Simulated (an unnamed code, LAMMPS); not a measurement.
# Relaxing amorphous SiO2 (84 atoms)

Aim: bring amorphous SiO2 (84 atoms) to a nearby minimum of the energy and see what moves.

Calculated with the unnamed code; Kohn-Sham DFT, PBE, PAW (set soft_2), plane waves.

**What experiment says.** The density of pristine, uncompressed silica glass was measured at room temperature as a reference for densified samples (“Siliceous zeolite-derived topology of amorphous silica”, 2023, PMC10710485): density 2.2 g/cm³. A silica glass plate was measured by high-energy x-ray diffraction at 20 K and the Si-O distance was taken from the first PDF peak (“Polyhedral units and network connectivity in calcium aluminosilicate glasses from high-energy x-ray diffraction”, 2000, arxiv:cond-mat/0007490): nearest Si–O distance 1.61 Å; number of O about Si 4. The nearest silicon-silicon distance in amorphous silica was obtained by fitting a symmetric peak to the measured radial distribution (as quoted in “New insights into the origin of the first sharp diffraction peak in amorphous silica from an analysis of chemical and radial ordering”, 2024, arxiv:2403.10632): nearest Si–Si distance 3.08 Å; nearest O–O distance 2.63 Å. The mean Si-O-Si angle was obtained by reanalysing earlier high-energy photon diffraction data in combination with published neutron diffraction data on silica glass (“Bond angle distribution in amorphous germania and silica”, 1996, arxiv:chem-ph/9603004): Si–O–Si angle 148.3 °.

## 1. The starting structure

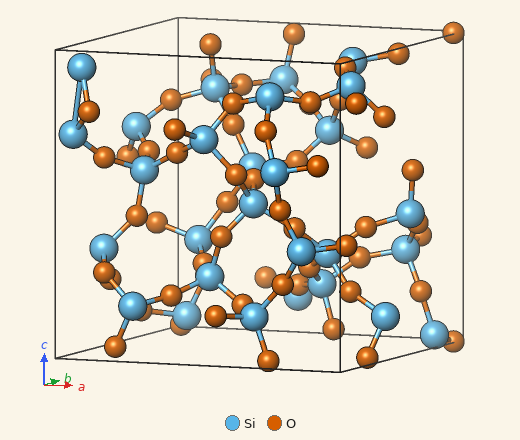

The starting structure, seen slightly off an axis (silicon blue, oxygen orange). Bonds to atoms that aren't drawn are left out. Some periodic images of atoms are drawn too.

The cell holds 84 atoms: 28 Si and 56 O. Cell: a = 10.829 Å, b = 10.829 Å, c = 10.829 Å, α = 90.0°, β = 90.0°, γ = 90.0°. 84 atoms (28 Si, 56 O) placed at random at 2.2 g/cm³, melted at 5000 K for 10 ps at fixed volume with the Morse and Coulomb pair potential with partial charges (Pedone, Malavasi, Menziani, Cormack and Segre, J. Phys. Chem. B 110, 11780 (2006)). Quenched from 5000 K to 300 K at 50 K/ps and fixed volume, held 5 ps, then minimised at fixed cell.

Before any run, some limits are plain. The quench rate of 50 K/ps is many orders above laboratory rates, so the cell is likely richer in defects and strain than a real sample. The network of bonds at the start is that of the classical potential that made the cell. Only the Γ point is sampled in the main run, in a cell whose shortest periodic width is 11 Å.

## 2. How the cell was made

A classical potential makes the cell.

This step: classical MD, Morse and Coulomb pair potential with partial charges (Pedone, Malavasi, Menziani, Cormack and Segre, J. Phys. Chem. B 110, 11780 (2006)) (LAMMPS 22 Jul 2025 - Update 4).

in.lmp

```
# melt-quench of Si28O56
units metal
atom_style charge
boundary p p p
region box block 0 10.8288 0 10.8288 0 10.8288
create_box 2 box
mass 1 28.0850   # Si
mass 2 15.9990   # O
create_atoms 1 random 28 39639 NULL overlap 1.5 maxtry 2000
create_atoms 2 random 56 39646 NULL overlap 1.5 maxtry 2000
pair_style hybrid/overlay pedone 5.5 coul/long 8.0
pair_coeff * * coul/long
pair_coeff 1 2 pedone 0.340554 2.006700 2.100000 1   # Si-O
pair_coeff 2 2 pedone 0.042395 1.379316 3.618701 22   # O-O
set type 1 charge 2.4
set type 2 charge -1.2
kspace_style pppm 1.0e-4
neigh_modify delay 0 every 1 check yes
thermo_style custom step time temp pe press density
thermo_modify norm yes
timestep 0.002
thermo 100
min_style cg
minimize 1e-4 1e-4 200 2000
reset_timestep 0
velocity all create 5000 39640 mom yes dist gaussian
fix lim all nve/limit 0.05
fix lan all langevin 5000 5000 0.2 39641 zero yes
thermo 500
run 1000 post no
unfix lim
unfix lan
thermo 833
fix md all nvt temp 5000 5000 0.2
run 5000 post no
unfix md
thermo 4700
fix md all nvt temp 5000 300 0.2
run 47000 post no
unfix md
thermo 1250
fix md all nvt temp 300 300 0.2
run 2500 post no
unfix md
thermo 100
min_style cg
minimize 0 1e-3 2000 20000
write_dump all custom glass.dump id type xs ys zs modify sort id
```

Run with:

```console
$ lmp -in in.lmp -log none -nocite
```

Numbers of over 12 decimals in the logs are rounded to 6 here.

The log of the run:

```text
LAMMPS (22 Jul 2025 - Update 4)
Created orthogonal box = (0 0 0) to (10.8288 10.8288 10.8288)
Created 28 atoms
Created 56 atoms
PPPM initialization ...
  G vector (1/distance) = 0.3830371
  grid = 12 12 12
  estimated relative force accuracy = 6.189654e-05
   Step          Time           Temp          PotEng         Press         Density
         0   0              0             -1.5028236      467863.31      2.1999748
        96   0.192          0             -17.502744     -61374.883      2.1999748
Loop for 96 steps with 84 atoms
Minimization stats:
  Stopping criterion = energy tolerance
  Energy initial, next-to-last, final =
[... 35 lines left out ...]
     55000   110            264.91396     -17.696366     -21123.931      2.1999748
     55500   111            263.18949     -17.69264      -25889.921      2.1999748
Loop for 2500 steps with 84 atoms
   Step          Time           Temp          PotEng         Press         Density
     55500   111            263.18949     -17.69264      -25889.921      2.1999748
     55516   111.032        263.18949     -17.73553      -19364.408      2.1999748
Loop for 16 steps with 84 atoms
Minimization stats:
  Stopping criterion = linesearch alpha is zero
  Energy initial, next-to-last, final =
      -17.692640356274  -17.7355301083549  -17.7355301083549
  Force two-norm initial, final = 13.057862 0.3604376
  Iterations, force evaluations = 16 65
```

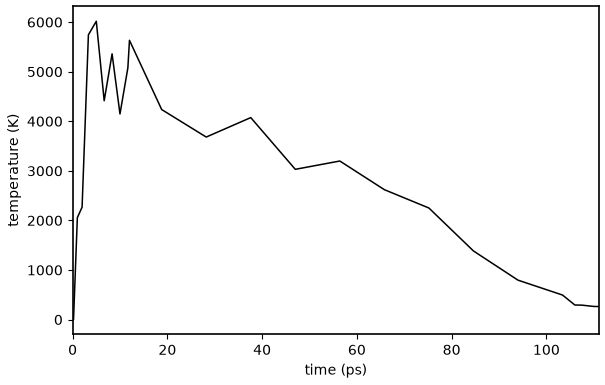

Temperature, plotted against time.

## 3. Single point at the start

The forces at the start show how far the geometry lies from a minimum of this functional.

input.yaml

```yaml
crystal:
  lattice:
    - [10.8288, 0.0, 0.0]
    - [0.0, 10.8288, 0.0]
    - [0.0, 0.0, 10.8288]
  atoms:
    - { symbol: Si, position: [0.18883, 0.63132, 0.08129] }
    - { symbol: Si, position: [0.97969, 0.4128, 0.13703] }
    - { symbol: Si, position: [0.06109, 0.51713, 0.70078] }
    - { symbol: Si, position: [0.55646, 0.32012, 0.49289] }
    - { symbol: Si, position: [0.87094, 0.82974, 0.30613] }
    - { symbol: Si, position: [0.27994, 0.651, 0.82168] }
    - { symbol: Si, position: [0.44227, 0.579, 0.58011] }
    - { symbol: Si, position: [0.26178, 0.55977, 0.33902] }
    - { symbol: Si, position: [0.76361, 0.01458, 0.63529] }
    - { symbol: Si, position: [0.19135, 0.28089, 0.59018] }
    - { symbol: Si, position: [0.67084, 0.1892, 0.85853] }
    - { symbol: Si, position: [0.62966, 0.76961, 0.68737] }
    - { symbol: Si, position: [0.81564, 0.10937, 0.37144] }
    - { symbol: Si, position: [0.02743, 0.08197, 0.71928] }
    - { symbol: Si, position: [0.40904, 0.30794, 0.25129] }
    - { symbol: Si, position: [0.44309, 0.18055, 0.71025] }
    - { symbol: Si, position: [0.628, 0.16063, 0.14634] }
    - { symbol: Si, position: [0.63271, 0.70135, 0.19713] }
    - { symbol: Si, position: [0.06928, 0.05493, 0.94067] }
    - { symbol: Si, position: [0.75244, 0.46946, 0.325] }
    - { symbol: Si, position: [0.40999, 0.90851, 0.82722] }
    - { symbol: Si, position: [0.07407, 0.2238, 0.3371] }
    - { symbol: Si, position: [0.45505, 0.91914, 0.12586] }
    - { symbol: Si, position: [0.23501, 0.08502, 0.17098] }
    - { symbol: Si, position: [0.8688, 0.39093, 0.88226] }
    - { symbol: Si, position: [0.7601, 0.65747, 0.9284] }
    - { symbol: Si, position: [0.98039, 0.81021, 0.03605] }
    - { symbol: Si, position: [0.98118, 0.61151, 0.44947] }
    - { symbol: O, position: [0.69973, 0.69604, 0.79768] }
    - { symbol: O, position: [0.76617, 0.29807, 0.83322] }
    - { symbol: O, position: [0.86295, 0.97208, 0.3362] }
    - { symbol: O, position: [0.93597, 0.80226, 0.1759] }
    - { symbol: O, position: [0.75009, 0.08838, 0.50467] }
    - { symbol: O, position: [0.46244, 0.27723, 0.38633] }
    - { symbol: O, position: [0.9365, 0.19564, 0.38699] }
    - { symbol: O, position: [0.55429, 0.67962, 0.59355] }
    - { symbol: O, position: [0.36979, 0.59129, 0.71282] }
    - { symbol: O, position: [0.17011, 0.09342, 0.036] }
    - { symbol: O, position: [0.09598, 0.17603, 0.63756] }
    - { symbol: O, position: [0.54822, 0.03324, 0.15854] }
    - { symbol: O, position: [0.5122, 0.79114, 0.17916] }
    - { symbol: O, position: [0.7309, 0.1548, 0.25575] }
    - { symbol: O, position: [0.05421, 0.32145, 0.22676] }
    - { symbol: O, position: [0.12917, 0.09919, 0.27415] }
    - { symbol: O, position: [0.28366, 0.60424, 0.96736] }
    - { symbol: O, position: [0.8466, 0.43688, 0.20884] }
    - { symbol: O, position: [0.67968, 0.36948, 0.41371] }
    - { symbol: O, position: [0.11652, 0.75268, 0.0361] }
    - { symbol: O, position: [0.94738, 0.74853, 0.40412] }
    - { symbol: O, position: [0.96446, 0.43977, 0.78065] }
    - { symbol: O, position: [0.99096, 0.15014, 0.8553] }
    - { symbol: O, position: [0.5417, 0.21409, 0.59736] }
    - { symbol: O, position: [0.16886, 0.27171, 0.44185] }
    - { symbol: O, position: [0.68064, 0.68497, 0.05409] }
    - { symbol: O, position: [0.99774, 0.59409, 0.59314] }
    - { symbol: O, position: [0.34626, 0.59567, 0.46034] }
    - { symbol: O, position: [0.40071, 0.04192, 0.75558] }
    - { symbol: O, position: [0.25156, 0.64377, 0.21492] }
    - { symbol: O, position: [0.32057, 0.2466, 0.65582] }
    - { symbol: O, position: [0.11872, 0.9978, 0.8054] }
    - { symbol: O, position: [0.14932, 0.41419, 0.63494] }
    - { symbol: O, position: [0.31764, 0.20589, 0.19664] }
    - { symbol: O, position: [0.31077, 0.79605, 0.81828] }
    - { symbol: O, position: [0.33271, 0.43653, 0.2772] }
    - { symbol: O, position: [0.70402, 0.07836, 0.7598] }
    - { symbol: O, position: [0.7944, 0.51577, 0.92434] }
    - { symbol: O, position: [0.94126, 0.35546, 0.0079] }
    - { symbol: O, position: [0.71579, 0.8744, 0.62422] }
    - { symbol: O, position: [0.64716, 0.56564, 0.26705] }
    - { symbol: O, position: [0.11392, 0.56121, 0.38705] }
    - { symbol: O, position: [0.88622, 0.73628, 0.95047] }
    - { symbol: O, position: [0.0736, 0.52893, 0.10451] }
    - { symbol: O, position: [0.52701, 0.22445, 0.8266] }
    - { symbol: O, position: [0.7319, 0.77914, 0.27892] }
    - { symbol: O, position: [0.9855, 0.95291, 0.99974] }
    - { symbol: O, position: [0.67814, 0.16022, 0.00556] }
    - { symbol: O, position: [0.50336, 0.44592, 0.55693] }
    - { symbol: O, position: [0.53639, 0.28058, 0.16844] }
    - { symbol: O, position: [0.52758, 0.84772, 0.76084] }
    - { symbol: O, position: [0.85888, 0.53469, 0.40873] }
    - { symbol: O, position: [0.14441, 0.60724, 0.78148] }
    - { symbol: O, position: [0.32145, 0.9654, 0.17608] }
    - { symbol: O, position: [0.91163, 0.01952, 0.6621] }
    - { symbol: O, position: [0.43958, 0.9217, 0.975] }
kpoints:
  mp_grid: { grid: [1, 1, 1] }
hamiltonian:
  xc: pbe
scf:
  occupations: { method: fermi_dirac, width: 0.025 }
output:
  forces: true
```

Run with:

```console
$ dft run input.yaml --threads 4 --pin off --max-ram 8192MiB --backend cpu --events-out ev --progress --plain --runs-dir out
```

The log of the run:

```text
Engine: dft, aarch64-unknown-linux-gnu
Pseudopotentials: kind: paw
Pseudopotential: Si, paw, valence charge 4, recommended cutoff 420 eV (normal), Si.paw
Pseudopotential: O, paw, valence charge 6, recommended cutoff 420 eV (normal), O.paw
[... 5 lines on functional and potentials left out ...]
Crystal: 84 atoms, lattice volume = 1269.817 Å³
Basis set: ecut = 420 eV, 24837 PW (Γ), exchange–correlation on 150×150×150 points (8 copies of the dense FFT grid, shifted against one another)
Bands: 308, of which v1, the nominal top of the filled ones, is band 224 counted from 1 (223 counted from 0)
Symmetry: 1 space group operations
Space group: P1 (ITA 1), of the structure as read, at distance tolerance 1.1e-4 Å
k-points: 1
[... 5 lines on functional and potentials left out ...]
Initial density: superposition of atomic densities (neutral atoms: chi_scale 0, normalization atom), corrected by the library's trained network
Initial wavefunctions: pseudopotential atomic-orbital guess
Functional: x = pbe(κ = 0.804, μ = 0.219515), c = pbe(β = 0.066725)
SCF iter   1: F=—  HF=-49663.163083 eV  |F-HF|=—  |Δ(HF+E_count)|=         —  Δρ=2.15e-3  dr2=5.78e-2  ethr=1.77e-3  ⟨swp⟩=7.0  Hψ=1540  notcnv=0  defer=48
preconditioner: auto → Resta (q_TF=auto, 2.293 Å⁻¹)  ε∞=2.8  [insulator: Δε(μ)=4.378 eV  Ē_g=16.238 eV  σ=0.025 eV  W_gap=1.00  n_scr=250 (ndim 8)  ℏωp=22.1 eV  f_vac=0.247  D(μ)=0.00/eV (n_scr^D=0)  ε∞_Penn≈2.8  vacuum switching on, ρ_ref=1.9e-2 e/Å³]
SCF iter   2: F=—  HF=-49663.157877 eV  |F-HF|=—  |Δ(HF+E_count)|=   5.21e-3  Δρ=1.02e-3  dr2=9.33e-3  ethr=1.29e-5  ⟨swp⟩=2.0  Hψ=529  notcnv=0  defer=75
SCF iter   3: F=—  HF=-49663.160576 eV  |F-HF|=—  |Δ(HF+E_count)|=   2.70e-3  Δρ=3.83e-4  dr2=1.65e-3  ethr=2.08e-6  ⟨swp⟩=2.0  Hψ=411  notcnv=0  defer=27
automatic band count: iteration 3 solves 260 bands in place of 308: the levels show a gap, and the empty bands left out lie too high to hold charge; the band table lists the bands solved (type scf.n_extra_bands for more)
SCF iter   4: F=—  HF=-49663.161016 eV  |F-HF|=—  |Δ(HF+E_count)|=   4.40e-4  Δρ=1.05e-4  dr2=1.06e-4  ethr=3.69e-7  ⟨swp⟩=2.0  Hψ=410  notcnv=0  defer=27
SCF iter   5: F=—  HF=-49663.161065 eV  |F-HF|=—  |Δ(HF+E_count)|=   4.86e-5  Δρ=4.76e-5  dr2=1.97e-5  ethr=2.37e-8  ⟨swp⟩=2.0  Hψ=446  notcnv=0  defer=27
SCF iter   6: F=—  HF=-49663.159022 eV  |F-HF|=—  |Δ(HF+E_count)|=   2.04e-3  Δρ=1.09e-5  dr2=9.14e-7  ethr=4.40e-9  ⟨swp⟩=2.0  Hψ=484  notcnv=0  defer=27
SCF iter   7: F=—  HF=-49663.159023 eV  |F-HF|=—  |Δ(HF+E_count)|=   7.62e-7  Δρ=3.20e-6  dr2=1.03e-7  ethr=2.04e-10  ⟨swp⟩=2.0  Hψ=401  notcnv=0  defer=27
SCF iter   8: F=-49663.159023 eV  HF=-49663.159023 eV  |F-HF|=9.90e-9  |Δ(HF+E_count)|=   1.97e-8  Δρ=1.45e-6  dr2=1.98e-8  ethr=2.23e-11  ⟨swp⟩=4.0  Hψ=880  notcnv=0
SCF 1 converged in 8 iterations: F = -49663.159023 eV  dr2 = 1.98e-8
  greatest PAW one-centre occupation: 0.866 electrons in one spin orbital (limit 2), on the O atom at site 74 (counted from 0), in its partial waves of l = 0
SCF converged after 8 iterations
Free energy (F): -49663.159023 eV
Harris-Foulkes:  -49663.159023 eV  (|F-HF|=9.90e-9)
Internal energy: -49663.159023 eV  (E = F + TS)
E sigma→0 (E₀):  -49663.159023 eV
Fermi energy:    3.834352 eV
--- Per-component energies (eV) ---
  E_band       = -2609.644683
  E_kinetic    = 11258.363594
  E_local      = -36047.990294  (includes V_loc(G=0)·N_el)
  E_nonlocal   = 3358.368216
  E_hartree    = 13796.956930
  E_xc         = -5709.795607
  E_vxc        = -6626.712980  (∫ρ·V_xc dr)
  E_paw        = -23275.699329  (= ΣΔE_a)
  E_vpaw       = -2145.728177  (= ΣTr[D̂ρ^β])
  E_aug_tail   = 0.144840  (compensation charges beyond the density's cutoff)
  E_ewald      = -13043.507373
  E_smearing   = -0.000000  (= −TS)
  E_closure    = -0.000000  (closes the sum)
  Σ components = -49663.159023   (vs F -49663.159023, Δ=0.00e0)
--- Forces (eV/Å), atoms counted from 1 ---
  atom   1  Si    -1.99421566    -1.36101172    -0.13762584
  atom   2  Si    -0.13266630     1.40998539     0.92510058
  atom   3  Si     0.68683732    -1.19019562    -0.24943408
  atom   4  Si    -0.77572859     1.34969107    -0.83157681
  atom   5  Si    -0.83622590    -1.09193834    -1.51568661
  atom   6  Si     0.66386455    -0.22448265    -0.41933431
  atom   7  Si    -0.52380659     0.14999480     0.10699722
  atom   8  Si    -0.57383904    -0.89185406     0.38329708
  atom   9  Si     0.45256618     0.86215381     0.87194127
  atom  10  Si    -0.90146833    -0.62170928     0.39074690
  atom  11  Si    -0.67414508    -0.76320521    -0.25859466
  atom  12  Si    -1.15201341     0.25410149     1.33813197
  atom  13  Si     0.31310962    -0.92718763    -0.49725599
  atom  14  Si     0.59389222     0.02818706     3.93668851
[...]
atom  83  O     -0.96194389    -1.31683760    -1.21309290
  atom  84  O     -0.06675256    -0.00927981    -0.10324460
  max |Σ_I F_I| component: 4.22e-5 eV/Å
```

Wall time 7.9 s (4 threads of Arm Neoverse V2, shared host); peak memory 1.3 GiB; 29 s of CPU time.

Read from the output:

```
free energy            : -49663.1590 eV
free energy per atom   : -591.2281 eV/atom
SCF cycles             : 8
r.m.s. force component : 0.7942 eV/Å
longest force          : 3.981 eV/Å
Fermi energy           : 3.834 eV
```

The r.m.s. force component of 0.79 eV/Å sets the starting point.

Length of the force by element:

```csv
element,coordination,atoms,mean length of the force (eV/Å),spread,least,most
O,all,56,1.00,0.554,0.123,2.91
Si,all,28,1.57,0.764,0.555,3.98
```

(Continued in part 2 of 4.)

[Logs are printed without paths, hosts, clocks, repeated set-up lines and the standing remarks that a program may print on its own settings, such as how far it seeks lower states.]

[Hosts, paths, dates, database ids (printed as entryN), source tags and the programs' standing remarks are cut or masked in the printed files.]
